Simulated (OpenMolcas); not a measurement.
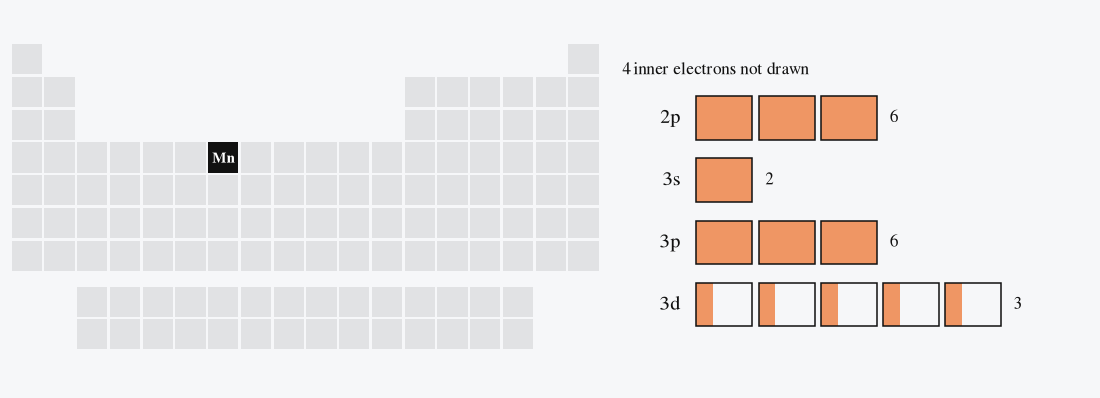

**Figure 1.** Left, the place of manganese in the periodic table; right, the outer shells of the leading configuration of the lowest level: a box for each of the 2l + 1 orbitals, shaded by the share of the shell that is filled, with the electron count at the right.

# Multiconfigurational calculation for Mn⁴⁺

Mn⁴⁺, among 4 point charges of −1.6 e at 1.7 Å, tetrahedron (Td), whose field is part of the energies. Computed at this level: state-averaged CASSCF, active space 3 electrons in the shell 3d, basis ANO-RCC-VDZP, DKH2 scalar Hamiltonian, spin-orbit coupling by RASSI with atomic mean-field integrals (OpenMolcas).

## Input file
```
&GATEWAY
Coord
1

Mn 0.0 0.0 0.0
Basis=ANO-RCC-VDZP
Group=NoSym
NoMove
AngMom=0.0 0.0 0.0
AMFI
XField
4 Angstrom 0
0.981495 0.981495 0.981495 -1.600000
0.981495 -0.981495 -0.981495 -1.600000
-0.981495 0.981495 -0.981495 -1.600000
-0.981495 -0.981495 0.981495 -1.600000
&SEWARD
&RASSCF
FileOrb=start.orb
Symmetry=1
Spin=4
nActEl=3 0 0
Inactive=9
Ras2=5
CIRoot=10 10 1
SDav=10
CIMx=300
Iter=120 100
PrWF=0.3
OrbListing=Nothing
MaxOrb=0
>>> COPY $Project.JobIph JOB001
&RASSCF
FileOrb=start.orb
Symmetry=1
Spin=2
nActEl=3 0 0
Inactive=9
Ras2=5
CIRoot=40 40 1
SDav=40
CIMx=300
Iter=120 100
PrWF=0.3
OrbListing=Nothing
MaxOrb=0
>>> COPY $Project.JobIph JOB002
&RASSI
NrOfJobIphs=2 10 40
1 2 3 4 5 6 7 8 9 10
1 2 3 4 5 6 7 8 9 10 11 12 13 14 15 16 17 18 19 20 21 22 23 24 25 26 27
28 29 30 31 32 33 34 35 36 37 38 39 40
IphNames
JOB001
JOB002
EJob
SpinOrbit
DIPRint=1.0
SOCoupling=1000.0
Subsets=2
Property=9
'ANGMOM' 1 'ANGMOM' 2 'ANGMOM' 3 'MLTPL  1' 1 'MLTPL  1' 2 'MLTPL  1' 3
'AMFI' 1 'AMFI' 2 'AMFI' 3
SOProperty=3
'ANGMOM' 1 'ANGMOM' 2 'ANGMOM' 3
```

The file start.orb holds starting orbitals from an earlier step. A driver script formed the levels outside the program, from RASSI's spin-orbit matrix and the active-space energies, averaged over the components of each term or state.

Hardware: 1 thread of Arm Neoverse V1, 24 GiB of memory available, shared host.

Command:
```bash
OMP_NUM_THREADS=1 MOLCAS_MEM=1689 MOLCAS_PROJECT=a pymolcas a.inp > a.log  # once for each step of the input, in one work folder
```

## The program's output (extracts)
```
--- SEWARD ---
Basis set label: MN.ANO-RCC...5S4P2D1F.

      Electronic valence basis set:
      ------------------
      Associated Effective Charge  25.000000 au
      Associated Actual Charge     25.000000 au
      Nuclear Model: Point charge

      Shell  nPrim  nBasis  Cartesian Spherical Contaminant
         s      21       5        X
         p      15       4        X
         d      10       2                 X
         f       6       1                 X
                  Relativistic Douglas-Kroll-Hess integrals:
                    - DKH order of Hamiltonian: 2
                    - DKH order of Properties : 0
                  Atomic mean-field integrals
--- RASSCF ---
Wave function specifications:
      -----------------------------

      Number of closed shell electrons          18
      Number of electrons in active shells       3
      Max number of holes in RAS1 space          0
      Max nr of electrons in RAS3 space          0
      Number of inactive orbitals                9
      Number of active orbitals                  5
      Number of secondary orbitals              20
      Spin quantum number                      1.5
      State symmetry                             1
Orbital specifications:
      -----------------------

      Symmetry species                           1
                                                 a
      Frozen orbitals                            0
      Inactive orbitals                          9
      Active orbitals                            5
      RAS1 orbitals                              0
      RAS2 orbitals                              5
      RAS3 orbitals                              0
      Secondary orbitals                        20
      Deleted orbitals                           0
      Number of basis functions                 34
      Number of CSFs                            10
      Number of root(s) required                10
      Iter CI   SX   CI       RASSCF       Energy    max ROT     max BLB   max BLB  Level Ln srch  Step   QN
          iter iter root      energy       change     param      element    value   shift minimum  type update
 Nr of preliminary CI iterations:   1
      Total energies have been shifted. Add                -1000.00 au
        1   1    7    0  -161.09267440    0.00E+00  -2.35E-01*   8  21 1 -5.91E-01*  0.00   0.00    SX    NO
        2   1    7    0  -161.48176848   -3.89E-01* -4.10E-02    7  20 1  2.08E-01*  0.00   0.00    SX    NO
        3   1    6    0  -161.49480993   -1.30E-02*  2.78E-02    9  22 1 -4.46E-02*  0.00   0.00    SX    NO
        4   1    6    0  -161.49685878   -2.05E-03* -1.24E-02    8  21 1  2.50E-02*  0.00   0.00    SX    NO
        5   1    6    0  -161.49729691   -4.38E-04* -3.96E-03    8  21 1 -1.16E-02*  0.00   0.66    QN   YES
        6   1    5    0  -161.49745419   -1.57E-04*  2.46E-04    9  22 1 -4.12E-04*  0.00   1.03    QN   YES
        7   1    4    0  -161.49745445   -2.69E-07*  1.14E-04    7  20 1  8.59E-05   0.00   0.79    QN   YES
        8   1    4    0  -161.49745449   -3.18E-08*  8.31E-06    8  13 1  1.12E-05   0.00   0.97    QN   YES
        9   1    3    0  -161.49745449   -3.55E-10   1.26E-06    9  10 1  3.68E-06   0.00   1.10    QN   YES
      Convergence after  9 iterations
       10   1    3    0  -161.49745449   -1.66E-11   1.26E-06    8  13 1  4.62E-07   0.00   1.10    QN   YES
      Natural orbitals and occupation numbers for root  1
      sym 1:   0.081486   0.918514   1.000000   0.081486   0.918514
      Natural orbitals and occupation numbers for root  2
      sym 1:   0.153113   0.153113   0.846887   0.846887   1.000000
      Natural orbitals and occupation numbers for root  3
      sym 1:   0.929449   0.070551   0.929449   0.070551   1.000000
::    RASSCF root number  1 Total energy:  -1161.52999642
::    RASSCF root number  2 Total energy:  -1161.52999642
::    RASSCF root number  3 Total energy:  -1161.52999642
::    RASSCF root number  4 Total energy:  -1161.52307070
::    RASSCF root number  5 Total energy:  -1161.52307070
::    RASSCF root number  6 Total energy:  -1161.52307070
::    RASSCF root number  7 Total energy:  -1161.51449876
::    RASSCF root number  8 Total energy:  -1161.43361491
::    RASSCF root number  9 Total energy:  -1161.43361491
::    RASSCF root number 10 Total energy:  -1161.43361491
--- RASSCF ---
Wave function specifications:
      -----------------------------

      Number of closed shell electrons          18
      Number of electrons in active shells       3
      Max number of holes in RAS1 space          0
      Max nr of electrons in RAS3 space          0
      Number of inactive orbitals                9
      Number of active orbitals                  5
      Number of secondary orbitals              20
      Spin quantum number                      0.5
      State symmetry                             1
Orbital specifications:
      -----------------------

      Symmetry species                           1
                                                 a
      Frozen orbitals                            0
      Inactive orbitals                          9
      Active orbitals                            5
      RAS1 orbitals                              0
      RAS2 orbitals                              5
      RAS3 orbitals                              0
      Secondary orbitals                        20
      Deleted orbitals                           0
      Number of basis functions                 34
      Number of CSFs                            40
      Number of root(s) required                40
      Iter CI   SX   CI       RASSCF       Energy    max ROT     max BLB   max BLB  Level Ln srch  Step   QN
          iter iter root      energy       change     param      element    value   shift minimum  type update
 Nr of preliminary CI iterations:   1
      Total energies have been shifted. Add                -1000.00 au
        1   1    5    0  -161.36425872    0.00E+00  -1.44E-02   11  24 1 -1.18E-02*  0.00   0.00    SX    NO
        2   1    6    0  -161.36492980   -6.71E-04* -4.55E-03    9  20 1 -1.22E-02*  0.00   0.00    SX    NO
        3   1    5    0  -161.36501594   -8.61E-05*  2.29E-03    9  20 1  4.95E-03*  0.00   0.00    SX    NO
        4   1    5    0  -161.36503474   -1.88E-05*  1.08E-03    9  20 1 -2.38E-03*  0.00   0.00    SX    NO
        5   1    5    0  -161.36503906   -4.32E-06*  3.49E-04    9  20 1  1.13E-03*  0.00   0.68    QN   YES
        6   1    4    0  -161.36504035   -1.29E-06* -7.72E-06    9  20 1  5.43E-06   0.00   1.00    QN   YES
        7   1    3    0  -161.36504035   -9.21E-11   2.07E-06   11  17 1  1.32E-06   0.00   0.76    QN   YES
      Convergence after  7 iterations
        8   1    3    0  -161.36504035   -9.78E-12   2.07E-06    9  11 1 -2.45E-07   0.00   0.76    QN   YES
      Natural orbitals and occupation numbers for root  1
      sym 1:   0.303560   0.346013   1.319198   0.250006   0.781223
      Natural orbitals and occupation numbers for root  2
      sym 1:   0.296160   0.253707   0.781223   0.349713   1.319198
      Natural orbitals and occupation numbers for root  3
      sym 1:   0.450842   0.465344   0.876991   0.559261   0.647562
::    RASSCF root number  1 Total energy:  -1161.43585069
::    RASSCF root number  2 Total energy:  -1161.43585069
::    RASSCF root number  3 Total energy:  -1161.43426324
::    RASSCF root number  4 Total energy:  -1161.43426324
::    RASSCF root number  5 Total energy:  -1161.43426324
::    RASSCF root number  6 Total energy:  -1161.43250532
::    RASSCF root number  7 Total energy:  -1161.43250532
::    RASSCF root number  8 Total energy:  -1161.43250532
::    RASSCF root number  9 Total energy:  -1161.42997620
::    RASSCF root number 10 Total energy:  -1161.40564984
::    RASSCF root number 11 Total energy:  -1161.40564984
::    RASSCF root number 12 Total energy:  -1161.40564984
::    RASSCF root number 13 Total energy:  -1161.40309547
::    RASSCF root number 14 Total energy:  -1161.40309547
::    RASSCF root number 15 Total energy:  -1161.40309547
::    RASSCF root number 16 Total energy:  -1161.40226473
::    RASSCF root number 17 Total energy:  -1161.40226473
::    RASSCF root number 18 Total energy:  -1161.40226473
::    RASSCF root number 19 Total energy:  -1161.40122332
::    RASSCF root number 20 Total energy:  -1161.40122332
::    RASSCF root number 21 Total energy:  -1161.39554682
::    RASSCF root number 22 Total energy:  -1161.39554682
::    RASSCF root number 23 Total energy:  -1161.39554682
::    RASSCF root number 24 Total energy:  -1161.39011057
::    RASSCF root number 25 Total energy:  -1161.39011057
::    RASSCF root number 26 Total energy:  -1161.38848795
::    RASSCF root number 27 Total energy:  -1161.38848795
::    RASSCF root number 28 Total energy:  -1161.38848795
::    RASSCF root number 29 Total energy:  -1161.31239166
::    RASSCF root number 30 Total energy:  -1161.31239166
--- RASSI ---
SPIN-FREE ENERGIES:
  (Shifted by EMIN (a.u.) =      -1161.5299964215)

 SF State       Relative EMIN(au)   Rel lowest level(eV)    D:o, cm**(-1)      L_eff

     1             0.0000000000        0.0000000000              0.0000         3.0
     2             0.0000000000        0.0000000000              0.0000         3.0
     3             0.0000000000        0.0000000000              0.0000         3.0
     4             0.0069257220        0.1884584952           1520.0203         3.0
     5             0.0069257220        0.1884584952           1520.0203         3.0
     6             0.0069257220        0.1884584952           1520.0203         3.0
     7             0.0154976602        0.4217128176           3401.3433         3.0
    11             0.0941457333        2.5618359113          20662.6001         4.0
    12             0.0941457333        2.5618359113          20662.6001         4.0
    13             0.0957331826        2.6050326083          21011.0050         4.0
    14             0.0957331826        2.6050326083          21011.0050         4.0
    15             0.0957331826        2.6050326083          21011.0050         4.0
    10             0.0963815090        2.6226744680          21153.2962         1.0
     8             0.0963815090        2.6226744680          21153.2962         1.0
     9             0.0963815090        2.6226744680          21153.2962         1.0
    16             0.0974911024        2.6528680437          21396.8238         4.0
    17             0.0974911024        2.6528680437          21396.8238         4.0
    18             0.0974911024        2.6528680437          21396.8238         4.0
    19             0.1000202203        2.7216888460          21951.9010         4.0
    20             0.1243465777        3.3836427548          27290.9193         3.0
    21             0.1243465777        3.3836427548          27290.9193         3.0
    22             0.1243465777        3.3836427548          27290.9193         3.0
    23             0.1269009564        3.4531509388          27851.5406         5.0
    24             0.1269009564        3.4531509388          27851.5406         5.0
    25             0.1269009564        3.4531509388          27851.5406         5.0
    26             0.1277316938        3.4757564554          28033.8664         4.8
    27             0.1277316938        3.4757564554          28033.8664         4.8
    28             0.1277316938        3.4757564554          28033.8664         4.8
    29             0.1287731059        3.5040947224          28262.4299         4.9
    30             0.1287731059        3.5040947224          28262.4299         4.9
    31             0.1344495993        3.6585599783          29508.2763         4.0
    32             0.1344495993        3.6585599783          29508.2763         4.0
    33             0.1344495993        3.6585599783          29508.2763         4.0
    34             0.1398858510        3.8064879232          30701.3956         2.2
    35             0.1398858510        3.8064879232          30701.3956         2.2
    36             0.1415084677        3.8506415710          31057.5188         2.5
    37             0.1415084677        3.8506415710          31057.5188         2.5
    38             0.1415084677        3.8506415710          31057.5188         2.5
    39             0.2176047622        5.9213272335          47758.7250         3.0
    40             0.2176047622        5.9213272335          47758.7250         3.0
Eigenvalues of complex Hamiltonian:
   -----------------------------------
  (Shifted by EMIN (a.u.) =      -1161.5299964215)

 SO State       Relative EMIN(au)   Rel lowest level(eV)    D:o, cm**(-1)     J-value

     1            -0.0023301351        0.0000000000              0.0000         1.8
     2            -0.0023301351        0.0000000000              0.0000         1.6
     3            -0.0023301351        0.0000000000              0.0000         1.8
     4            -0.0023301351        0.0000000000              0.0000         1.7
     5            -0.0016606654        0.0182171980            146.9316         2.2
     6            -0.0016606654        0.0182171980            146.9316         2.2
     7             0.0003699714        0.0734736389            592.6049         2.9
     8             0.0003699714        0.0734736389            592.6049         2.6
     9             0.0003699714        0.0734736389            592.6049         2.9
    10             0.0003699714        0.0734736389            592.6049         2.5
    11             0.0021310200        0.1213942138            979.1104         3.3
    12             0.0021310200        0.1213942138            979.1104         3.3
    13             0.0062261917        0.2328295130           1877.8967         2.6
    14             0.0062261917        0.2328295130           1877.8967         2.6
    15             0.0063250978        0.2355208856           1899.6041         2.6
    16             0.0063250978        0.2355208856           1899.6041         2.5
    17             0.0063250978        0.2355208856           1899.6041         2.5
    18             0.0063250978        0.2355208856           1899.6041         2.6
    19             0.0075846156        0.2697941102           2176.0362         3.1
    20             0.0075846156        0.2697941102           2176.0362         3.1
    21             0.0081475011        0.2851110037           2299.5753         3.7
    22             0.0081475011        0.2851110037           2299.5753         3.6
    23             0.0081475011        0.2851110037           2299.5753         3.0
    24             0.0081475011        0.2851110037           2299.5753         2.9
    25             0.0160873097        0.5011642027           4042.1619         2.9
    26             0.0160873097        0.5011642027           4042.1619         3.4
    27             0.0160873097        0.5011642027           4042.1619         3.4
    28             0.0160873097        0.5011642027           4042.1619         2.9
    29             0.0933452942        2.6034610588          20998.3296         3.3
    30             0.0933452942        2.6034610588          20998.3296         3.3
    31             0.0933452942        2.6034610588          20998.3296         2.6
    32             0.0933452942        2.6034610588          20998.3296         2.6
    33             0.0942758968        2.6287840479          21202.5732         2.8
    34             0.0942758968        2.6287840479          21202.5732         2.8
    35             0.0945716188        2.6368310531          21267.4767         0.4
    36             0.0945716188        2.6368310531          21267.4767         0.4
    37             0.0952599906        2.6555626035          21418.5569         0.9
    38             0.0952599906        2.6555626035          21418.5569         1.4
    39             0.0952599906        2.6555626035          21418.5569         1.4
    40             0.0952599906        2.6555626035          21418.5569         0.9
    41             0.0964236039        2.6872261348          21673.9405         3.0
Weights of the five most important spin-orbit-free states for each spin-orbit state.

 SO State  Total energy (au)           Spin-free states, spin, and weights
 -------------------------------------------------------------------------------------------------------
    1        -0.002330       2 1.5  0.4302    3 1.5  0.3596    1 1.5  0.1290    6 1.5  0.0332    4 1.5  0.0239
    2        -0.002330       1 1.5  0.4615    3 1.5  0.2475    2 1.5  0.2099    4 1.5  0.0301    6 1.5  0.0257
    3        -0.002330       3 1.5  0.4412    1 1.5  0.2813    2 1.5  0.1963    6 1.5  0.0336    4 1.5  0.0246
    4        -0.002330       2 1.5  0.3888    1 1.5  0.3533    3 1.5  0.1768    5 1.5  0.0385    4 1.5  0.0275
    5        -0.001661       1 1.5  0.3266    3 1.5  0.3266    2 1.5  0.3266    5 1.5  0.0066    6 1.5  0.0066
    6        -0.001661       1 1.5  0.3266    3 1.5  0.3266    2 1.5  0.3266    4 1.5  0.0066    6 1.5  0.0066
    7         0.000370       3 1.5  0.5322    1 1.5  0.2637    2 1.5  0.1281    4 1.5  0.0296    6 1.5  0.0229
    8         0.000370       2 1.5  0.5634    1 1.5  0.2283    3 1.5  0.1324    6 1.5  0.0291    5 1.5  0.0274
    9         0.000370       3 1.5  0.4524    1 1.5  0.4161    2 1.5  0.0555    4 1.5  0.0316    5 1.5  0.0225
   10         0.000370       2 1.5  0.4850    1 1.5  0.3239    3 1.5  0.1151    5 1.5  0.0275    6 1.5  0.0270
   11         0.002131       2 1.5  0.3199    3 1.5  0.3199    1 1.5  0.3199    4 1.5  0.0132    5 1.5  0.0132
   12         0.002131       1 1.5  0.3199    3 1.5  0.3199    2 1.5  0.3199    5 1.5  0.0132    4 1.5  0.0132
```

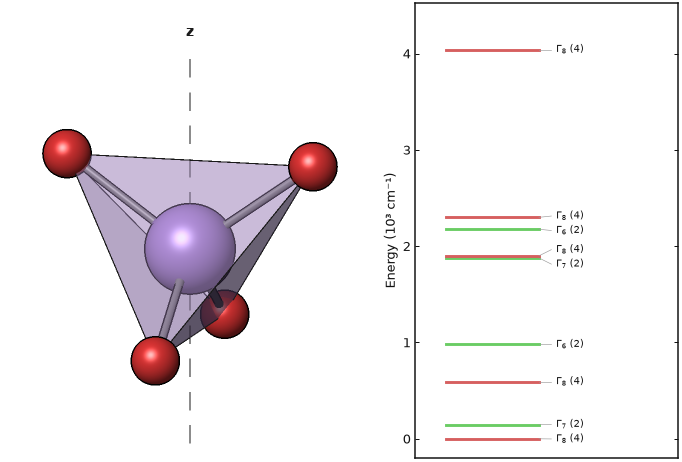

**Figure 2.** Mn⁴⁺ (3d³) among 4 point charges of −1.6 e at 1.7 Å, arranged as: tetrahedron (Td), with its levels. Labels give the representation in O, Td, D4 or D3 as the site allows (double group for half-integer spin) where it could be assigned and, in brackets, the degeneracy; spin-free states, where drawn, share the zero of the spin-orbit levels. The ground level is Γ₈, 4-fold degenerate, 100 % from states of spin multiplicity 4. The next level lies at 147 cm⁻¹ (Γ₇).

## Summary

- outcome: converged
- energy of the lowest spin-free term: −1161.53000 hartree
- energy of the lowest spin-orbit level: −1161.53233 hartree
- largest spread among components of a term: 0.0 cm⁻¹
- wall time: 10 s

## Notes

Without dynamic correlation the splittings between terms come out too large, often by 20 to 50 %. Limits: point charges lack covalency, field too small at true ligand charges.
